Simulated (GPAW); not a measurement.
# A spectrum of RbCl on a coarse and a fine mesh

RbCl, cubic, space group Fm3̄m (No. 225), with a = 6.548 Å. Two runs with PBE in GPAW differ in the mesh of k-points. The plot shows ε₂, with Lorentzian lines of 0.30 eV full width. The finer run also keeps more bands (63 against 43), which lie too high to show in the plot.

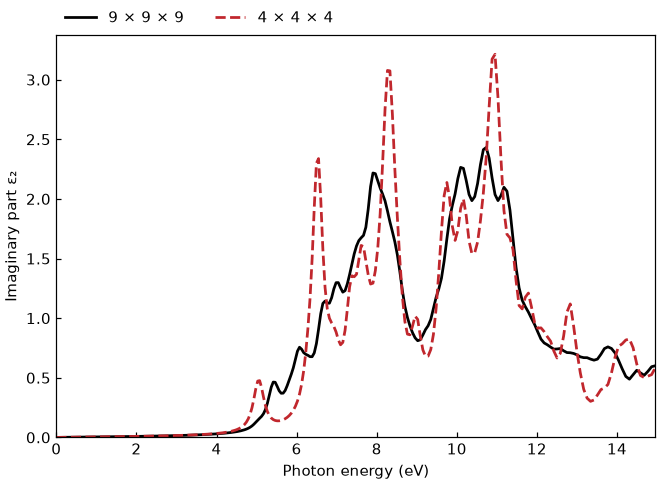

The two curves differ by up to 47 % of the tallest peak. The coarse mesh has peaks at 5.1, 6.5, 8.3 and 10.9 eV where the fine one gives less than two thirds of the height. With few points each transition shows as a line of its own, so such peaks belong largely to the sampling, not to the crystal.

Unless a measurement is named, the values are calculated.

Measured cost of this study's runs, whether or not they are used above (GPAW, PBE, RbCl, 2 atoms, cutoff 500 eV), all on 1 thread of Arm Neoverse V2, shared host:

| run | k-mesh | local-field cutoff | wall time |
| --- | --- | --- | --- |
| SCF | 6×6×6 | – | 5.2 s |
| states at fixed density | 9×9×9 | – | 2.1 min |
| dielectric function | 9×9×9 | 60 eV | 12 s |
| states at fixed density | 4×4×4 | – | 17 s |
| dielectric function | 4×4×4 | 60 eV | 4.1 s |

Each time is that of one step. Some steps read the files of earlier runs, which need not all be listed here.
